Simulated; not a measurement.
# W_C in C (Fd-3m), charge +1, part 2 of 2

Wanted: the geometry of W_C at charge +1 in C (Fd-3m), and the states that it brings. We take a cell of 128 host atoms with 1 C taken out and 1 W put in.

Plane-wave PAW DFT, PBEsol; relaxation and single points of a defect supercell at fixed charge in a uniform background.

So far: Set-up; Relaxing the atoms, PBEsol.

## Step 3: Levels and charges at this geometry

Level of this step: plane-wave PAW DFT, PBEsol; single point of a charged defect supercell on the structure relaxed with PBEsol; PAW set soft_1.

The relaxed structure is kept and the sampling changed to a 2×2×2 shifted mesh. This run also reports how far each state near the gap is spread, and the spin density at the nuclei.

The sampling is now a 2×2×2 shifted mesh.

File qp1_M1.point/input.yaml:

```yaml
crystal:
  checkpoint: "../qp1_M1.relax.run"
  host: checkpoint
total_charge: 1
basis:
  ecutwfc: 420
  xc_grid: 2
hamiltonian:
  xc: pbesol
  pseudopotentials: { kind: paw, paw: { folder: soft_1 }, xc_functional: pbe }
kpoints:
  mp_grid: { grid: [2, 2, 2], shift: [0.5, 0.5, 0.5] }
magnetization:
  spin_polarized: true
  initial_magnetization: 1
  spin_locking: { lock_magnetization: hard }
scf:
  occupations: { method: fermi_dirac, width: 0.01 }
  max_iter: 100
output:
  forces: true
  eigenvalues: true
  charged_corrections:
    epsilon: 5.87
    static_epsilon: 5.87
    defect_position: [0.5, 0.5, 0.5]
  eigenstates: { localisation: true }
  populations: true
  efg: {}
checkpoint:
  read: "../qp1_M1.relax.run"
  write: "../qp1_M1.point.run"
  compress: false
  write_wavefunctions: false
  write_every: 100000
```

The run is started by

```sh
$ dft run input.yaml --threads 4 --pin off --max-ram 7536MiB --backend cpu --events-out ev --progress --plain --runs-dir out
```

Numbers of over 12 decimals in the logs are rounded to 6 here.

The log of the run:

```text
[...]
crystal.checkpoint: the structure is that of <dir>, a `relax` run, at its step 9: its result, under pbesol at a charge of 1 e; 128 atoms read, 0 with a starting moment; crystal.structure_sha256 for this input is
W: output.efg is read without spin–orbit coupling, which moves field gradients at and beside such atoms by some per cent and up to a factor of two; PAW files take it under magnetization.noncollinear and magnetization.spin_orbit
[...]
Crystal: 128 atoms, lattice volume = 718.100 Å³
Basis set: ecut = 420 eV, 14163 PW (Γ), exchange–correlation on 144×144×144 points (8 copies of the dense FFT grid, shifted against one another)
Bands: 389, of which v1, the nominal top of the filled ones, is band 261 counted from 1 (260 counted from 0)
Symmetry: 1 space group operations
[...]
k-points: 4 of 8 (time reversal used)
[...]
Starting moments: Σ|m| = 1 μB on 128 of 128 sites; this step starts from the density that it was given
[...]
iter 1 solved again at ethr=7.97e-6 eV; its pass at ethr=3.10e-3 eV (dr2=4.15e-2 eV) is discarded
SCF iter   1: F=—  HF=-41585.581227 eV  |F-HF|=—  |Δ(HF+E_count)|=         —  Δρ=2.05e-3 (↑2.05e-3 ↓1.32e-3)  dr2=4.04e-2  dr2_m=3.99e-3  M=1.000 μB ∫|m|=1.098 μB  β_m=0.30  ethr=7.97e-6  ⟨swp⟩=8.5  Hψ=20875  notcnv=0  defer=3
[...]
spin=Collinear: Kerker preconditioning applied to the charge; magnetization (m = ρ↑ − ρ↓) channel mixes plain (no charge-response kernel on spin).
SCF iter   2: F=—  HF=-41585.577040 eV  |F-HF|=—  |Δ(HF+E_count)|=   4.19e-3  Δρ=1.47e-3 (↑1.47e-3 ↓9.64e-4)  dr2=2.23e-2  dr2_m=1.95e-3  M=1.000 μB ∫|m|=1.099 μB  β_m=0.65  ethr=7.75e-6  ⟨swp⟩=2.5  Hψ=4304  notcnv=0  defer=3
[...]
SCF iter   9: F=-41585.571117 eV  HF=-41585.571117 eV  |F-HF|=2.02e-8  |Δ(HF+E_count)|=   2.46e-8  Δρ=8.80e-7 (↑8.80e-7 ↓7.66e-7)  dr2=2.71e-8  dr2_m=2.83e-10  M=1.000 μB ∫|m|=1.103 μB  ethr=1.92e-11  ⟨swp⟩=8.5  Hψ=11519  notcnv=0
SCF 1 converged in 9 iterations: F = -41585.571117 eV  dr2 = 2.71e-8
[...]
SCF converged after 9 iterations
Stability checked in part: among states of this total moment the steps that led to this state did not find it unstable. No probe was made; neither looks for a lower state of another moment (fixed_total_moment; see scf.lower_state_search)
Magnetization: 1.0000 μB (261.0000 up, 260.0000 down)
Absolute magnetization: 1.1035 μB (∫|ρ↑−ρ↓|, with the PAW one-centre terms)
[...]
Per-site moments (μB) at R_I (Å): [(-1.1173840072237558e-6, 0.633979), (-2.2997711213064607e-5, 0.633733), (3.100627306031244e-5, 0.633530), [... 125 left out ...]
Free energy (F): -41585.571117 eV
[...]
Internal energy: -41585.567722 eV  (E = F + TS)
E sigma→0 (E₀):  -41585.569419 eV
Entropy (-TS):   -0.003395 eV (-0.027 meV/atom)
Fermi energy:    14.770395 (↑ 14.770395, ↓ 14.417007) eV
[...]
--- Forces (eV/Å), atoms counted from 1 ---
  atom   1  C      0.03344375     0.03370479     0.03208270
  atom   2  C     -0.03325239    -0.03348110    -0.03255342
  [... 51 atoms left out ...]
  atom  54  C     -0.41684409     0.08705184    -0.04276619
  [... 6 atoms left out ...]
  atom  61  C      0.19527712    -0.08771544    -0.02265772
  [... 16 atoms left out ...]
  atom  78  C      0.08191066    -0.39840553    -0.05025620
  [... 4 atoms left out ...]
  atom  83  C     -0.09310550    -0.09362168     0.22519074
  atom  84  C     -0.08810736    -0.08903149    -0.53382707
  atom  85  W      0.36485427     0.36265791     0.41790522
  atom  86  C     -0.01065397    -0.01536399    -0.16098971
  atom  87  C      0.08630846     0.08759874     0.06824484
  [... 21 atoms left out ...]
  atom 109  C     -0.08713973     0.19303321    -0.02033897
  [... 7 atoms left out ...]
  atom 117  C     -0.01944321     0.03349096     0.02549816
  [... 11 atoms left out ...]
  max |Σ_I F_I| component: 3.32e-5 eV/Å
--- PAW observables at the nuclei: V_zz in 10²¹ V/m², potentials from the cell's mean, atoms counted from 1 ---
  [... 106 lines on atoms farther from the defect left out ...]
  atom  54  C  V_zz =    -3.306396   η = 0.1032   by run symmetry: allowed
            electrostatic potential = -420.830850 V   contact ρ = 860.331213 e/Å³   contact ρ_s (e/Å³): all electrons -0.061226, valence -0.072767
  [... 12 lines on atoms farther from the defect left out ...]
  atom  61  C  V_zz =    +0.470621   η = 0.5204   by run symmetry: allowed
[...]
atom  78  C  V_zz =    -3.303706   η = 0.1007   by run symmetry: allowed
[...]
atom  83  C  V_zz =    +0.760311   η = 0.0242   by run symmetry: allowed
[...]
atom  84  C  V_zz =    -3.385818   η = 0.3674   by run symmetry: allowed
[...]
atom  85  W  V_zz =   -18.964631   η = 0.8504   by run symmetry: allowed
[...]
atom  86  C  V_zz =    -3.054446   η = 0.2252   by run symmetry: allowed
[...]
atom  87  C  V_zz =    +0.600727   η = 0.0584   by run symmetry: allowed
[...]
atom 109  C  V_zz =    +0.469476   η = 0.5207   by run symmetry: allowed
[...]
atom 117  C  V_zz =    -0.368725   η = 0.6847   by run symmetry: allowed
[...]
--- Charged-cell corrections in eV (Makov–Payne, q = +1.000 e, ε = 5.870) ---
[...]
E_corr1          = +0.395605  (monopole, q²α_M/2εL)
[...]
--- Band table (eV; the first three rows and the last of 8) ---
[...]
[... further k-points left out ...]
--- Löwdin populations: 128 sites ---
  site symbol       q [e]    m [muB]
     0      C      3.9822     0.0000
     1      C      3.9825    -0.0000
  [... 51 atoms left out ...]
    53      C      4.1201    -0.0140
  [... 6 atoms left out ...]
    60      C      3.9890     0.0029
  [... 16 atoms left out ...]
    77      C      4.1203    -0.0140
  [... 4 atoms left out ...]
    82      C      3.9910     0.0031
    83      C      4.1208    -0.0127
    84      W     12.9116     0.8420
    85      C      4.1458    -0.0144
    86      C      3.9840     0.0030
  [... 21 atoms left out ...]
   108      C      3.9890     0.0030
  [... 7 atoms left out ...]
   116      C      3.9885     0.0204
  [... 11 atoms left out ...]
  spilling = 0.003248 (of n_electrons = 521.000000)
```

The job ended after 4 min (4 threads of Arm Neoverse V2, shared host; peak memory 5.6 GiB).

Reading the cycles: dr2 is the Hartree energy of the density residual (eV), the measure of convergence; HF is the Harris–Foulkes estimate of the energy, which meets the free energy F at convergence.

Under PBEsol at a 2×2×2 shifted mesh the largest force component on this structure is 0.53 eV/Å, so it isn't at rest in these settings.

From eigenstates.tsv, first k-point; energies on the run's zero. The participation number counts the atoms that a state is spread over, of 128; bands count from 0.

```csv
spin,band,energy (eV),occupation,participation,largest share on,share
down,254,12.626,1.00,41.9,C86,0.10
down,255,12.813,1.00,54.3,W85,0.08
down,256,12.839,1.00,55.1,W85,0.09
down,257,13.212,1.00,116.7,W85,0.02
down,258,13.661,1.00,121.8,W85,0.02
down,259,13.681,1.00,121.8,W85,0.02
down,260,15.153,0.00,3.4,W85,0.53
down,261,15.516,0.00,3.3,W85,0.54
down,262,18.005,0.00,26.9,W85,0.15
down,263,18.076,0.00,28.7,W85,0.13
down,264,18.078,0.00,27.4,W85,0.13
up,256,12.802,1.00,66.6,W85,0.07
up,257,13.199,1.00,119.9,W85,0.02
up,258,13.650,1.00,121.7,W85,0.02
up,259,13.670,1.00,121.6,W85,0.02
up,260,14.613,1.00,3.2,W85,0.55
up,261,14.779,0.30,3.4,W85,0.54
up,262,17.942,0.00,24.3,W85,0.16
up,263,17.993,0.00,23.1,W85,0.15
up,264,17.999,0.00,24.8,W85,0.14
up,265,18.430,0.00,114.3,C48,0.02
up,266,18.467,0.00,113.6,C83,0.02
```

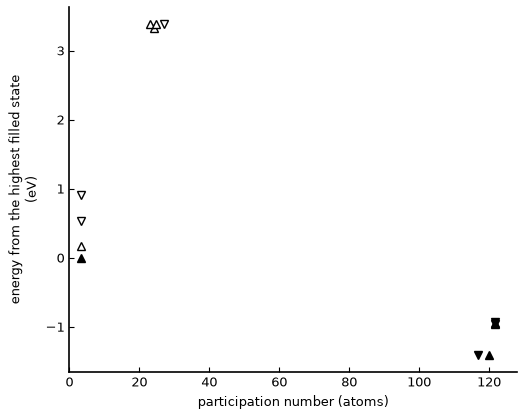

States next to the filling edge at the first k-point: energy against spread. Filled marks are occupied, open marks empty; triangles up and down are the spins.

Löwdin populations of the atoms near the centre, and their excess over far atoms of the same element, which can also hold differences between inequivalent host sites (the log counts sites from 0):

```csv
atom,distance from the centre (Å),electrons,excess
W85,0.09,12.912,-
C86,1.80,4.146,0.164
C84,1.86,4.121,0.139
C78,1.88,4.120,0.138
C54,1.88,4.120,0.138
C83,2.54,3.991,0.009
C87,2.54,3.984,0.002
C109,2.57,3.989,0.007
```

The largest moments in the atoms' spheres: W85 0.32, C77 0.01, C53 0.01, C93 0.01, C117 0.01, C55 0.01 μB.

Isotropic hyperfine couplings from the contact spin densities (Fermi contact term with core polarisation, no dipolar part), the largest:

```csv
atom,isotope,distance from the centre (Å),contact spin density (e/Å³),A (MHz)
C77,13C,2.59,0.229,38.2
C53,13C,2.59,0.227,37.9
W85,183W,0.09,-1.29,-36.0
C93,13C,2.58,0.207,34.5
C117,13C,2.58,0.205,34.2
C55,13C,2.59,0.175,29.2
C79,13C,2.59,0.175,29.1
C115,13C,2.59,0.149,24.9
C91,13C,2.59,0.149,24.8
C86,13C,1.80,-0.0714,-11.9
```

## Step 4: Results

```json
{"charge": "+1", "total moment": "1.00 μB, locked in the input", "energy gained in the first finished relaxation of this state as set up": "23.19 eV, from the randomly displaced start", "largest displacement from the ideal sites": "0.35 Å", "neighbours of W85": "C 1.85, C 1.85, C 1.85, C 1.89, C 2.47, C 2.51, C 2.51 Å", "correction by place-levels, image charge and alignment (PBEsol)": "0.77 eV", "move of W85 off its site": "0.10 Å", "states at the filling edge": "filled in part"}
```

In words: At charge +1 the cell relaxes by 23.19 eV from its start (a figure that depends in part on that start) in its first finished relaxation; after the last one (PBEsol) atoms stand up to 0.35 Å from the ideal sites. place-levels (PBEsol) holds charge +1 at 1 μB, and puts (+1/0) at 0.80 eV above the valence top, with a gap of 4.02 eV. The energy fell by 23.191 eV from the randomly displaced start; against the sites as typed, C54 ends farthest off, by 0.35 Å, once the mean shift is taken out. Against a neutral run at the same places, place-levels reads the difference in charge as narrow (0.96 Å where it is widest against the cell, wide from 1.42 Å); the carrier so read can be that of either run. Under PBEsol at a 2×2×2 shifted mesh, some levels at the filling edge are filled in part, under a smearing of 0.01 eV. Limits: PBEsol makes the gap too small and tends to spread out bound carriers; spin–orbit coupling, which can matter with heavy atoms, is left out; force components of up to 0.53 eV/Å remain in a run at the final settings.

[Logs are printed without paths, hosts, clocks, repeated set-up lines and the standing remarks that a program may print on its own settings, such as how far it seeks lower states.]

[Hosts, paths, dates, database ids (printed as entryN), source tags and the programs' standing remarks are cut or masked in the printed files.]

[A defect's name tells the site on which it was built; relaxed atoms can leave that site.]

[For some hosts the program warned that the k-mesh of the response run may be too coarse for force constants and the static dielectric constant; such warnings are not shown here.]
